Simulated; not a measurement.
CH$_{7}$BClNSi: molecular dynamics (part 1 of 2)

CH$_{7}$BClNSi, SMILES BN(C)[SiH2]Cl, computed with RKS r2SCAN/6-31G*.

The geometry comes from this level: PBE0-D4/def2-TZVP. Figures and captions count atoms from 1; the log counts them from 0 in places.

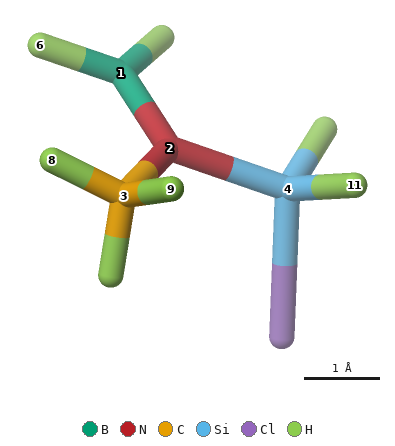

**Figure 1.** The starting structure (stick view, seen at a tilt; atoms are numbered from 1 in the order of the input). Bond lengths as drawn: B–H 1.20 Å, B–N 1.40 Å, Cl–Si 2.06 Å, C–H 1.09 Å, C–N 1.46 Å, H–Si 1.47 to 1.48 Å and N–Si 1.74 Å.

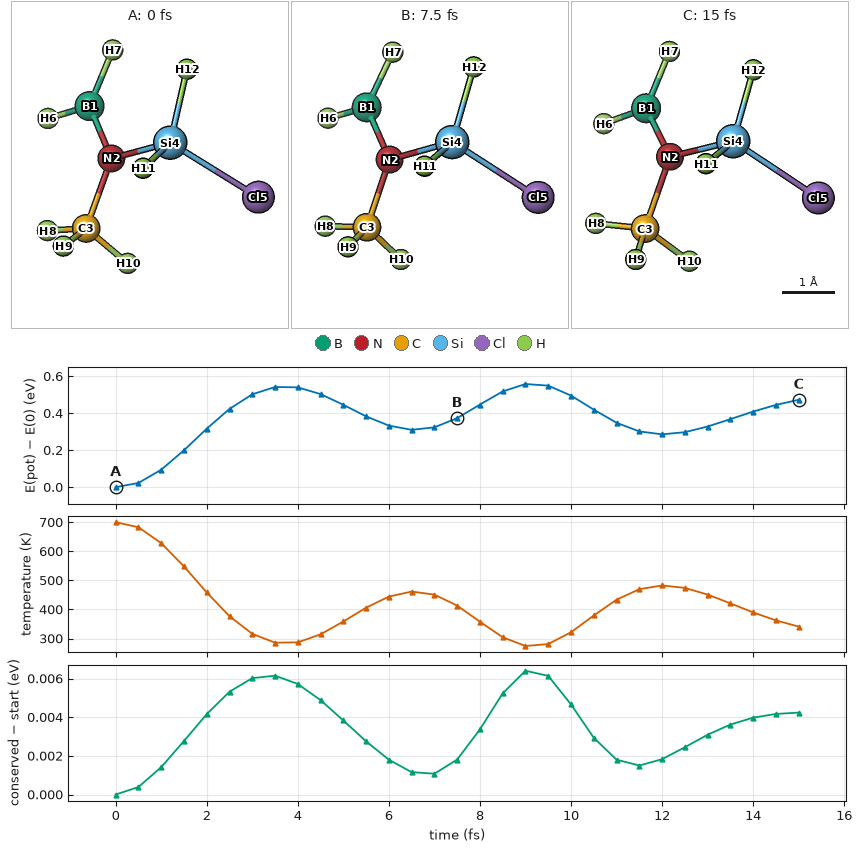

**Figure 2.** Frames of the molecular dynamics (ball-and-stick, seen at a tilt) above the curves, on which the letters mark them. The trajectory kept here has 31 frames over 15 fs. The temperature starts at 700 K, ranges from 274 to 700 K and averages 385 K over the second half. The potential energy ends 0.473 eV above its first value. The conserved quantity stays within 0.0064 eV. After an unweighted best fit of the last frame on the first, the root-mean-square displacement is 0.19 Å, and H8 has moved furthest (0.34 Å).

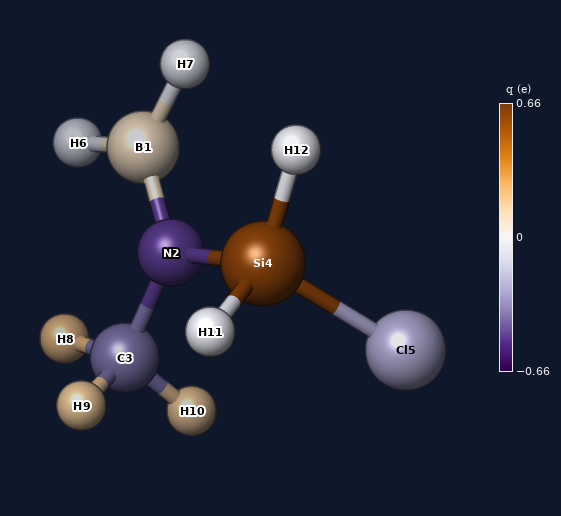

**Figure 3.** Mulliken charges, as the colour of each atom (ball-and-stick view, seen at a tilt; atoms are numbered from 1 in the order of the input). By element: B +0.10, N −0.49, C −0.37, Si +0.63, Cl −0.25 and H −0.06 to +0.21 e.

The input that produced these results follows, with the program's output.

### The input
```yaml
crystal:
  periodic: [false, false, false]
  atoms:
    - {symbol: B, position_ang: [-0.301559, 1.623209, -0.072823]}
    - {symbol: N, position_ang: [0.030656, 0.264046, -0.076718]}
    - {symbol: C, position_ang: [1.351219, -0.209408, -0.483222]}
    - {symbol: Si, position_ang: [-1.121813, -0.938741, 0.411549]}
    - {symbol: Cl, position_ang: [-0.453460, -1.906440, 2.099848]}
    - {symbol: H, position_ang: [0.509883, 2.425970, -0.437230]}
    - {symbol: H, position_ang: [-1.392871, 1.954591, 0.289399]}
    - {symbol: H, position_ang: [1.951953, 0.634099, -0.822269]}
    - {symbol: H, position_ang: [1.274486, -0.934272, -1.299220]}
    - {symbol: H, position_ang: [1.866515, -0.693193, 0.350888]}
    - {symbol: H, position_ang: [-1.224996, -1.979970, -0.637159]}
    - {symbol: H, position_ang: [-2.413111, -0.295292, 0.710857]}
basis:
  gaussian: {orbitals: "6-31G*"}
hamiltonian: {xc: {name: r2SCAN}}
md: {timestep: 0.5 fs, n_steps: 30, ensemble: nvt_nose_hoover, temperature: 700, initial_velocities: maxwell_boltzmann, seed: 920}
```

Run as:
```bash
dft run in.yaml --threads 4 --pin off --events-out ev --progress --plain --max-ram 10444MiB
```

### Log
```
Functional definition: r2SCAN
  name "r2SCAN"
  cite "Furness, Kaplan, Ning, Perdew & Sun, J. Phys. Chem. Lett. 11, 8208 (2020) doi:10.1021/acs.jpclett.0c02405"
  cite "Furness, Kaplan, Ning, Perdew & Sun, J. Phys. Chem. Lett. 11, 9248 (2020) doi:10.1021/acs.jpclett.0c03077"
  parent r2scan
  parameter k0 = 0.174
  parameter k1 = 0.065
  parameter a1 = 4.9479
  exchange = r2scan_x(k0 = k0, k1 = k1, a1 = a1)
  correlation = r2scan_c
1233 factors; their error is unknown
mean field evaluation 1: about -23709.9307 eV, gradient 5.1e1 eV
mean field evaluation 2: about -23696.9629 eV, gradient 8.8e1 eV
mean field evaluation 4: about -23715.5852 eV, gradient 4.2e0 eV
mean field evaluation 8: about -23715.6279 eV, gradient 5.4e-2 eV
mean field evaluation 16: about -23715.5389 eV, gradient 9.3e-5 eV
mean field -23715.53886702 eV, -871.5299783932 hartree, gradient 1.6e-5 eV, S^2 0.000000; 0 other end points of the search recorded, 0 dependent functions left out
the calculation of the forces begins
reference -23715.53887617 eV, -871.5299787296 hartree; 28, 28 occupied and 69, 69 virtual orbitals, 1233 factors
md step     0: t =     0.00 fs  T =   700.0 K  F+E_penalty+E_count = -23715.53886702 eV  E_kin = 0.904820 eV  conserved = -23714.63404702 eV  (28 SCF iters)
these checks for a lower state are left out or cut short: starts, cluster_reference, orbital_swaps, neighbouring_geometries, increment
1233 factors; their error is unknown
mean field -23715.51608579 eV, -871.5291411985 hartree, gradient 2.1e-5 eV, S^2 0.000000; 0 other end points of the search recorded, 0 dependent functions left out
the calculation of the forces begins
reference -23715.51609496 eV, -871.5291415354 hartree; 28, 28 occupied and 69, 69 virtual orbitals, 1233 factors
md step     1: t =     0.50 fs  T =   682.7 K  F+E_penalty+E_count = -23715.51608579 eV  E_kin = 0.882428 eV  conserved = -23714.63365753 eV  (29 SCF iters)
[... from here on the SCF iterations and repeated set-up lines of each step are left out, up to the last step ...]
md step     2: t =     1.00 fs  T =   627.9 K  F+E_penalty+E_count = -23715.44427927 eV  E_kin = 0.811651 eV  conserved = -23714.63262950 eV  (29 SCF iters)
md step     3: t =     1.50 fs  T =   547.7 K  F+E_penalty+E_count = -23715.33928636 eV  E_kin = 0.708017 eV  conserved = -23714.63127604 eV  (30 SCF iters)
md step     4: t =     2.00 fs  T =   458.3 K  F+E_penalty+E_count = -23715.22232510 eV  E_kin = 0.592457 eV  conserved = -23714.62988628 eV  (30 SCF iters)
md step     5: t =     2.50 fs  T =   376.5 K  F+E_penalty+E_count = -23715.11530547 eV  E_kin = 0.486613 eV  conserved = -23714.62872932 eV  (31 SCF iters)
md step     6: t =     3.00 fs  T =   316.1 K  F+E_penalty+E_count = -23715.03650396 eV  E_kin = 0.408540 eV  conserved = -23714.62802701 eV  (30 SCF iters)
md step     7: t =     3.50 fs  T =   285.7 K  F+E_penalty+E_count = -23714.99703753 eV  E_kin = 0.369232 eV  conserved = -23714.62790136 eV  (30 SCF iters)
md step     8: t =     4.00 fs  T =   286.8 K  F+E_penalty+E_count = -23714.99894695 eV  E_kin = 0.370755 eV  conserved = -23714.62833022 eV  (30 SCF iters)
md step     9: t =     4.50 fs  T =   314.5 K  F+E_penalty+E_count = -23715.03549578 eV  E_kin = 0.406522 eV  conserved = -23714.62916811 eV  (30 SCF iters)
md step    10: t =     5.00 fs  T =   358.5 K  F+E_penalty+E_count = -23715.09339574 eV  E_kin = 0.463447 eV  conserved = -23714.63021779 eV  (30 SCF iters)
md step    11: t =     5.50 fs  T =   406.2 K  F+E_penalty+E_count = -23715.15592706 eV  E_kin = 0.524996 eV  conserved = -23714.63129699 eV  (29 SCF iters)
md step    12: t =     6.00 fs  T =   444.2 K  F+E_penalty+E_count = -23715.20597553 eV  E_kin = 0.574213 eV  conserved = -23714.63224848 eV  (30 SCF iters)
md step    13: t =     6.50 fs  T =   461.5 K  F+E_penalty+E_count = -23715.22880671 eV  E_kin = 0.596540 eV  conserved = -23714.63289011 eV  (29 SCF iters)
md step    14: t =     7.00 fs  T =   451.0 K  F+E_penalty+E_count = -23715.21518616 eV  E_kin = 0.582988 eV  conserved = -23714.63297035 eV  (29 SCF iters)
md step    15: t =     7.50 fs  T =   413.1 K  F+E_penalty+E_count = -23715.16526753 eV  E_kin = 0.533953 eV  conserved = -23714.63223841 eV  (29 SCF iters)
md step    16: t =     8.00 fs  T =   357.8 K  F+E_penalty+E_count = -23715.09206420 eV  E_kin = 0.462457 eV  conserved = -23714.63067612 eV  (29 SCF iters)
md step    17: t =     8.50 fs  T =   304.3 K  F+E_penalty+E_count = -23715.02090508 eV  E_kin = 0.393296 eV  conserved = -23714.62881309 eV  (31 SCF iters)
md step    18: t =     9.00 fs  T =   274.3 K  F+E_penalty+E_count = -23714.98081484 eV  E_kin = 0.354502 eV  conserved = -23714.62764541 eV  (28 SCF iters)
md step    19: t =     9.50 fs  T =   281.0 K  F+E_penalty+E_count = -23714.98964450 eV  E_kin = 0.363200 eV  conserved = -23714.62791136 eV  (29 SCF iters)
md step    20: t =    10.00 fs  T =   321.6 K  F+E_penalty+E_count = -23715.04340537 eV  E_kin = 0.415644 eV  conserved = -23714.62938654 eV  (29 SCF iters)
md step    21: t =    10.50 fs  T =   379.2 K  F+E_penalty+E_count = -23715.11946089 eV  E_kin = 0.490169 eV  conserved = -23714.63111191 eV  (29 SCF iters)
md step    22: t =    11.00 fs  T =   433.5 K  F+E_penalty+E_count = -23715.19047651 eV  E_kin = 0.560291 eV  conserved = -23714.63224545 eV  (29 SCF iters)
md step    23: t =    11.50 fs  T =   469.6 K  F+E_penalty+E_count = -23715.23725088 eV  E_kin = 0.607041 eV  conserved = -23714.63254580 eV  (29 SCF iters)
md step    24: t =    12.00 fs  T =   482.4 K  F+E_penalty+E_count = -23715.25312777 eV  E_kin = 0.623546 eV  conserved = -23714.63222063 eV  (29 SCF iters)
md step    25: t =    12.50 fs  T =   474.1 K  F+E_penalty+E_count = -23715.24148367 eV  E_kin = 0.612834 eV  conserved = -23714.63160197 eV  (29 SCF iters)
md step    26: t =    13.00 fs  T =   451.2 K  F+E_penalty+E_count = -23715.21089383 eV  E_kin = 0.583204 eV  conserved = -23714.63095564 eV  (29 SCF iters)
md step    27: t =    13.50 fs  T =   421.0 K  F+E_penalty+E_count = -23715.17100899 eV  E_kin = 0.544152 eV  conserved = -23714.63042785 eV  (30 SCF iters)
md step    28: t =    14.00 fs  T =   389.8 K  F+E_penalty+E_count = -23715.13009912 eV  E_kin = 0.503892 eV  conserved = -23714.63007195 eV  (30 SCF iters)
md step    29: t =    14.50 fs  T =   362.3 K  F+E_penalty+E_count = -23715.09404099 eV  E_kin = 0.468310 eV  conserved = -23714.62988010 eV  (30 SCF iters)
these checks for a lower state are left out or cut short: starts, cluster_reference, orbital_swaps, neighbouring_geometries, increment
1233 factors; their error is unknown
mean field -23715.06630336 eV, -871.5126119993 hartree, gradient 7.7e-6 eV, S^2 0.000000; 0 other end points of the search recorded, 0 dependent functions left out
the calculation of the forces begins
reference -23715.06631276 eV, -871.5126123448 hartree; 28, 28 occupied and 69, 69 virtual orbitals, 1233 factors
1233 factors; their error is unknown
mean field evaluation 256: about -23715.1586 eV, gradient 3.0e-1 eV
mean field -23715.06630336 eV, -871.5126119993 hartree, gradient 2.7e-5 eV, S^2 0.000000; 1 other end points of the search recorded, 0 dependent functions left out
the calculation of the forces begins
reference -23715.06631276 eV, -871.5126123448 hartree; 28, 28 occupied and 69, 69 virtual orbitals, 1233 factors
md step    30: t =    15.00 fs  T =   341.1 K  F+E_penalty+E_count = -23715.06630336 eV  E_kin = 0.440920 eV  conserved = -23714.62980955 eV  (28 SCF iters)
Total energy: -23715.06631276 eV, -871.5126123448 hartree
Atom 0 at    -0.215607     1.660894    -0.114497 Å, force    -0.159464     0.867826     0.110052 eV/Å
Atom 1 at     0.003126     0.277447    -0.111984 Å, force     0.638556    -1.093295    -0.046186 eV/Å
Atom 2 at     1.408579    -0.136296    -0.467563 Å, force     0.300728    -2.118049     1.449064 eV/Å
Atom 3 at    -1.185265    -0.977167     0.441603 Å, force     1.187367     0.959330    -0.935705 eV/Å
Atom 4 at    -0.446627    -1.922812     2.091233 Å, force     0.229091    -0.289021     0.395585 eV/Å
Atom 5 at     0.678032     2.472470    -0.471557 Å, force    -0.833773    -0.865961     0.287933 eV/Å
Atom 6 at    -1.292983     2.036753     0.274060 Å, force     0.077930     0.145353    -0.118054 eV/Å
Atom 7 at     1.802768     0.659004    -1.109971 Å, force     0.469566    -0.149320     0.549954 eV/Å
Atom 8 at     1.474020    -1.111385    -1.057727 Å, force    -0.494132     1.034459     0.512779 eV/Å
Atom 9 at     2.018744    -0.404584     0.539889 Å, force    -1.084091     1.121854    -2.289358 eV/Å
Atom 10 at    -1.362424    -2.001351    -0.620333 Å, force     0.073096     0.040005     0.042569 eV/Å
Atom 11 at    -2.441372    -0.354078     0.816912 Å, force    -0.404875     0.346822     0.041366 eV/Å
Dipole moment:     0.051791    -0.142506    -0.277827 e Å
```

### Trajectory as extended XYZ (Å, eV, eV/Å), 17 of the 31 frames kept, from step=0 to step=30
```
12
Properties=species:S:1:pos:R:3:forces:R:3 step=0 time_fs=0.0 energy=-23715.53887 temperature=700.0
B    -0.3016    1.6232   -0.0728   -0.1076   0.3527   0.0111
N     0.0307    0.2640   -0.0767   -0.0251  -0.0191  -0.0067
C     1.3512   -0.2094   -0.4832    0.2281  -0.0842  -0.0763
Si   -1.1218   -0.9387    0.4115   -0.2355  -0.0829  -0.0950
Cl   -0.4535   -1.9064    2.0998    0.0817  -0.1499   0.2476
H     0.5099    2.4260   -0.4372    0.0519   0.0341  -0.0246
H    -1.3929    1.9546    0.2894   -0.0531   0.0258   0.0190
H     1.9520    0.6341   -0.8223    0.0700   0.0991  -0.0370
H     1.2745   -0.9343   -1.2992   -0.0223  -0.0920  -0.1076
H     1.8665   -0.6932    0.3509    0.0644  -0.0548   0.1150
H    -1.2250   -1.9800   -0.6372   -0.0129  -0.0411  -0.0453
H    -2.4131   -0.2953    0.7109   -0.0396   0.0123  -0.0003
12
Properties=species:S:1:pos:R:3:forces:R:3 step=2 time_fs=1.0 energy=-23715.44428 temperature=627.9
B    -0.2949    1.6253   -0.0778    0.2038   0.6963  -0.0343
N     0.0375    0.2626   -0.0826   -0.5830   0.1403   0.2297
C     1.3441   -0.2031   -0.4810    1.3696  -0.9293   0.4585
Si   -1.1285   -0.9420    0.4153    0.8703  -0.4762  -0.5100
Cl   -0.4534   -1.9070    2.0985    0.1021  -0.1716   0.2866
H     0.5346    2.4575   -0.4390   -0.3974  -0.4674   0.1459
H    -1.3872    1.9590    0.2979    0.0517  -0.0152  -0.0550
H     1.9474    0.6403   -0.8162    0.0038   0.1284  -0.2096
H     1.2639   -0.9450   -1.3091    0.1816   0.2496   0.4893
H     1.9252   -0.6535    0.3979   -0.8439   0.2631  -1.0535
H    -1.2345   -1.9873   -0.6404    0.0011   0.0680   0.0505
H    -2.3772   -0.3262    0.7158   -0.9598   0.5140   0.2019
12
Properties=species:S:1:pos:R:3:forces:R:3 step=4 time_fs=2.0 energy=-23715.22232 temperature=458.3
B    -0.2881    1.6280   -0.0828    0.3891   0.8931  -0.0193
N     0.0440    0.2612   -0.0883   -1.1451   0.3222   0.4605
C     1.3381   -0.1974   -0.4785    2.2851  -1.3190   0.6570
Si   -1.1348   -0.9454    0.4189    1.9054  -0.8320  -0.9022
Cl   -0.4533   -1.9076    2.0972    0.1236  -0.1942   0.3228
H     0.5555    2.4846   -0.4395   -0.7038  -0.8286   0.2474
H    -1.3811    1.9632    0.3059    0.1427  -0.0495  -0.1243
H     1.9428    0.6477   -0.8121   -0.0734   0.1008  -0.3393
H     1.2550   -0.9533   -1.3144    0.3505   0.4734   0.8934
H     1.9761   -0.6114    0.4351   -1.4636   0.2951  -1.7307
H    -1.2441   -1.9940   -0.6431    0.0130   0.1610   0.1316
H    -2.3505   -0.3523    0.7228   -1.8235   0.9775   0.4033
```

The run behind this (12 atoms in its input) took 56 s (wall time) on 4 threads of Intel Xeon Platinum 8259CL. The host was shared, and the program was a development build.
